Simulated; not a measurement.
# Na₃NiCPO₇: contact shifts fall as the crystal warms

Na₃NiCPO₇ (space group P2₁/m, No. 11). Its Ni ions each carry a spin of 1, and some of their spin density reaches the other nuclei. That density was computed with r²SCAN, relaxed atoms and all moments parallel, and scaled down to the polarisation that a field gives above the ordering temperature, as S(S + 1)/(T − θ), with θ set to zero, which leaves the size of the shifts rough.

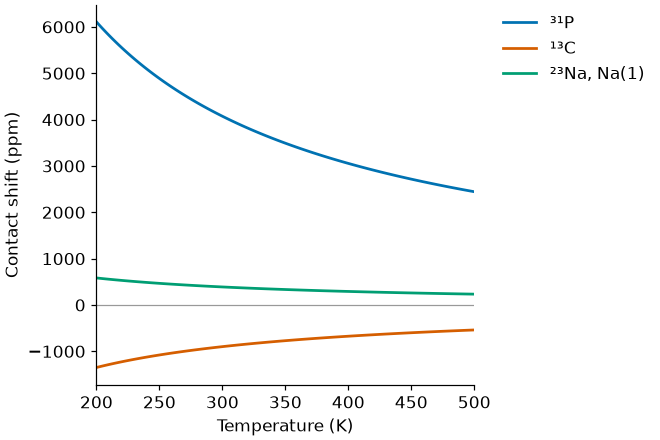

Of the nuclei drawn, P shifts most, from 5550 ppm at 220 K to 2540 ppm at 480 K. That doubling the temperature halves each shift follows from θ = 0 (Curie's law). O is not drawn. Where the shift is negative, as on C, the spin density at the nucleus points against the moments. A line that moves so with temperature is how one tells a paramagnetic shift from an ordinary chemical shift, which hardly moves. Orbital shifts and those from an anisotropic g aren't included.

Cost of the run (SCF and fields at the nuclei, r2SCAN, spin-polarised, Na3NiPCO7, 26 atoms, k-mesh 5×4×3, cutoff 500 eV): 64 s of wall time on 4 threads of Intel Xeon Platinum 8559C (Emerald Rapids), shared host.
